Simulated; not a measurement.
# Si: single-point calculation

Si (2 atoms in the cell), computed with DFT LDA, scalar-relativistic, plane waves, PAW, no spin polarisation.

The structure derives from a Materials Project entry.

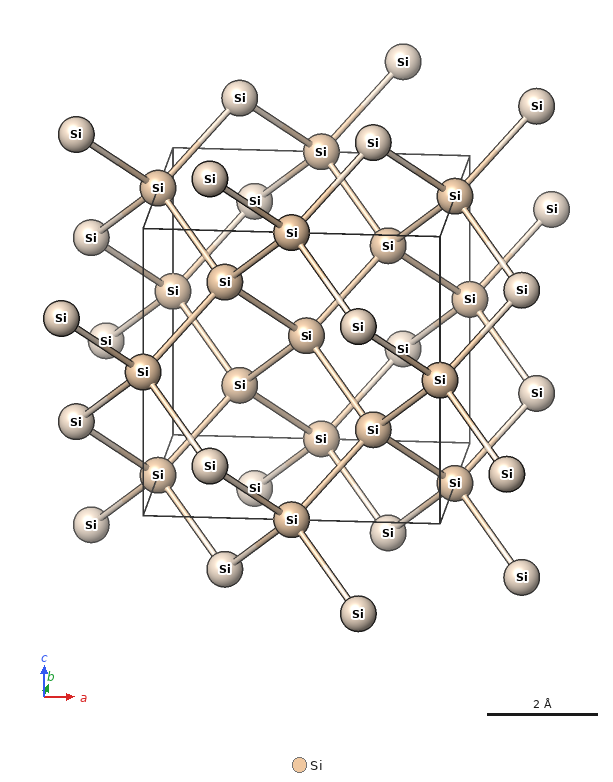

**Figure 1.** The structure as given in the input (ball-and-stick view of the cell 4 times as large as that of the calculation, set on its symmetry axes, seen at an oblique angle; neighbours outside the cell are drawn fainter).

### Summary

```json
{"quantity": "outcome", "value": "converged"}
{"quantity": "space group (tolerance 0.01 Å)", "value": "Fd-3m (227)"}
{"quantity": "electrons treated", "value": "8"}
{"quantity": "free energy", "value": "−1217.2646 eV"}
{"quantity": "Fermi energy", "value": "6.285 eV"}
{"quantity": "gap on the k-point mesh", "value": "0.61 eV"}
{"quantity": "pressure", "value": "−2.06 GPa"}
{"quantity": "largest force (length of the vector)", "value": "under 0.001 eV/Å"}
{"quantity": "hardware", "value": "8 threads of Intel Xeon @ 2.50GHz (Skylake/Cascade Lake), 189 GiB of memory available, shared host"}
{"quantity": "wall time", "value": "1.2 s (CPU time 1.8 s)"}
{"quantity": "peak memory", "value": "0.29 GiB"}
```

### The input
```yaml
crystal:
  lattice:
    - [0.0, 2.72185119, 2.72185119]
    - [2.72185119, 0.0, 2.72185119]
    - [2.72185119, 2.72185119, 0.0]
  atoms:
    - { symbol: Si, position: [0.75, 0.75, 0.75] }
    - { symbol: Si, position: [0.5, 0.5, 0.5] }
basis:
  ecutwfc: 420
kpoints:
  mp_grid: { grid: [6, 6, 6] }
hamiltonian:
  xc: lda
scf:
  occupations: { method: gaussian, width: 0.1 }
output:
  forces: true
  stress: true
  eigenvalues: true
```

Launched with:
```bash
dft run input.yaml --threads 8 --pin off --max-ram 20480MiB --backend cpu --events-out ev --progress --plain --runs-dir out
```

### Log
```
Engine: dft, x86_64-unknown-linux-gnu
Pseudopotentials: kind: paw
Pseudopotential: Si, paw, valence charge 4, recommended cutoff 420 eV (normal), Si.paw
Functional definition: SPW92
  exchange = slater_x
  correlation = pw_c
Crystal: 2 atoms, lattice volume = 40.330 Å³
Basis set: ecut = 420 eV, 749 PW (Γ)
Bands: 8, of which v1, the nominal top of the filled ones, is band 4 counted from 1 (3 counted from 0)
Symmetry: 48 space group operations
Space group: Fd-3m (ITA 227), of the structure as read, at distance tolerance 3.4e-5 Å
k-points: 16 of 216
Non-local potential: Si, projectors of the file, l = 0: 2, l = 1: 2, l = 2: 2
PAW form: soft (Blöchl's): semilocal exchange-correlation on the pseudo side does not see the compensation charge
PAW frozen core: Si, regenerated for the run's functional, and the local potential with it (the file was generated under x = pbe(κ = 0.804, μ = 0.2195149727645171), c = pbe(β = 0.06672455060314922))
PAW one-centre angular grid: Si, 110 points (default); XC on 64 Gauss nodes
Initial density: superposition of atomic densities (neutral atoms: chi_scale 0, normalization atom), corrected by the library's trained network
Initial wavefunctions: pseudopotential atomic-orbital guess
Functional: x = slater, c = lda
SCF iter   1: F=—  HF=-1217.265494 eV  |F-HF|=—  |Δ(HF+E_count)|=         —  Δρ=4.05e-3  dr2=3.97e-3  ethr=1.77e-3  ⟨swp⟩=5.6  Hψ=1092  notcnv=0
preconditioner: auto → none  [insulator: Δε(μ)=0.624 eV  Ē_g=9.373 eV  σ=0.100 eV  W_gap=1.00  n_scr=8 (ndim 8)  ℏωp=16.5 eV  f_vac=0.000  D(μ)=0.00/eV (n_scr^D=0)  ε∞_Penn≈4.1]
SCF iter   2: F=—  HF=-1217.264821 eV  |F-HF|=—  |Δ(HF+E_count)|=   6.72e-4  Δρ=1.87e-3  dr2=8.27e-4  ethr=4.96e-5  ⟨swp⟩=1.4  Hψ=277  notcnv=0
SCF iter   3: F=—  HF=-1217.264652 eV  |F-HF|=—  |Δ(HF+E_count)|=   1.70e-4  Δρ=8.26e-5  dr2=2.29e-6  ethr=1.03e-5  ⟨swp⟩=1.4  Hψ=153  notcnv=0
SCF iter   4: F=—  HF=-1217.264650 eV  |F-HF|=—  |Δ(HF+E_count)|=   1.66e-6  Δρ=1.87e-5  dr2=1.45e-7  ethr=2.86e-8  ⟨swp⟩=2.1  Hψ=192  notcnv=0
iter 5 did not close the SCF: its close was put off for the readings that it lacked (scf_convergence_deferred on its scf_iter line)
SCF iter   5: F=-1217.264650 eV  HF=-1217.264650 eV  |F-HF|=3.98e-9  |Δ(HF+E_count)|=   4.89e-8  Δρ=6.09e-6  dr2=1.03e-8  ethr=1.81e-9  ⟨swp⟩=2.0  Hψ=192  notcnv=0
SCF iter   6: F=-1217.264650 eV  HF=-1217.264650 eV  |F-HF|=0.00e0  |Δ(HF+E_count)|=   2.71e-9  Δρ=1.61e-7  dr2=5.15e-12  ethr=1.28e-10  ⟨swp⟩=2.0  Hψ=419  notcnv=0
SCF 1 converged in 6 iterations: F = -1217.264650 eV  dr2 = 5.15e-12
  greatest PAW one-centre occupation: 0.638 electrons in one spin orbital (limit 2), on the Si atom at site 1 (counted from 0), in its partial waves of l = 0
SCF converged after 6 iterations
Free energy (F): -1217.264650 eV
Harris-Foulkes:  -1217.264650 eV  (|F-HF|=0.00e0)
Internal energy: -1217.264650 eV  (E = F + TS)
E sigma→0 (E₀):  -1217.264650 eV
Entropy (-TS):   -0.000000 eV (-0.000 meV/atom)
Fermi energy:    6.284612 eV
--- Per-component energies (eV) ---
  E_band       = 7.465346
  E_kinetic    = 80.806238
  E_local      = -57.396309  (includes V_loc(G=0)·N_el)
  E_nonlocal   = 53.924404
  E_hartree    = 15.019231
  E_xc         = -109.506591
  E_vxc        = -94.135773  (∫ρ·V_xc dr)
  E_paw        = -972.294336  (= ΣΔE_a)
  E_vpaw       = -5.771699  (= ΣTr[D̂ρ^β])
  E_aug_tail   = 0.000012  (compensation charges beyond the density's cutoff)
  E_ewald      = -227.985960
  E_core_change = 0.168661  (= ΣΔE_core)
  E_smearing   = -0.000000  (= −TS)
  E_closure    = -0.000000  (closes the sum)
  Σ components = -1217.264650   (vs F -1217.264650, Δ=0.00e0)
--- Forces (eV/Å), atoms counted from 1 ---
  atom   1  Si    -0.00000000    -0.00000000     0.00000000
  atom   2  Si     0.00000000    -0.00000000     0.00000000
  max |Σ_I F_I| component: 7.40e-17 eV/Å
--- Stress (GPa, compression-positive) ---
       -2.059014       0.000000       0.000000
        0.000000      -2.059014       0.000000
       -0.000000      -0.000000      -2.059014
  P = ⅓ Tr σ = -2.0590 GPa (-20.590 kbar)
--- Band table (eV; the first three rows and the last of 16) ---
  k-point 0: bands = ["-5.9335", "5.9849", "5.9849", "5.9849", "8.5038", "8.5038", "8.5038", "9.0834"]
  k-point 1: bands = ["-5.5744", "3.5892", "5.5366", "5.5366", "8.2116", "9.1461", "9.1461", "11.2254"]
  k-point 2: bands = ["-4.5645", "0.6494", "4.9911", "4.9911", "7.6037", "9.4433", "9.4433", "13.6263"]
  k-point 15: bands = ["-1.6963", "-1.6963", "2.3440", "2.3440", "8.6430", "8.6430", "12.6312", "12.6312"]
```

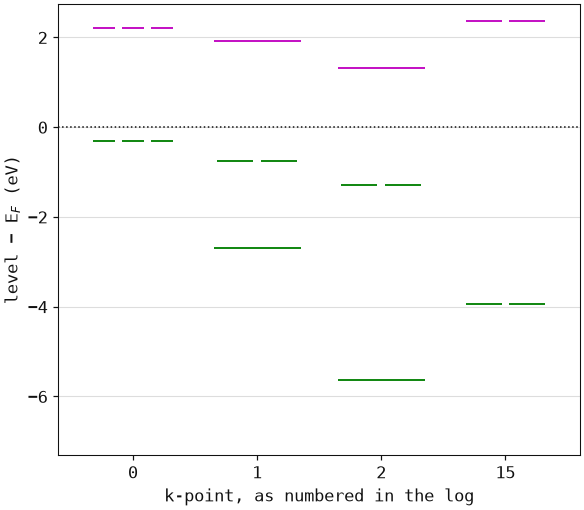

**Figure 2.** Kohn–Sham levels near the Fermi level (dotted) at the few k-points that the log prints; levels within 0.02 eV of each other stand side by side. Among these points the highest filled and lowest empty levels are 1.62 eV apart; the gap on the full mesh, 0.61 eV, has an edge at a point that isn't printed.
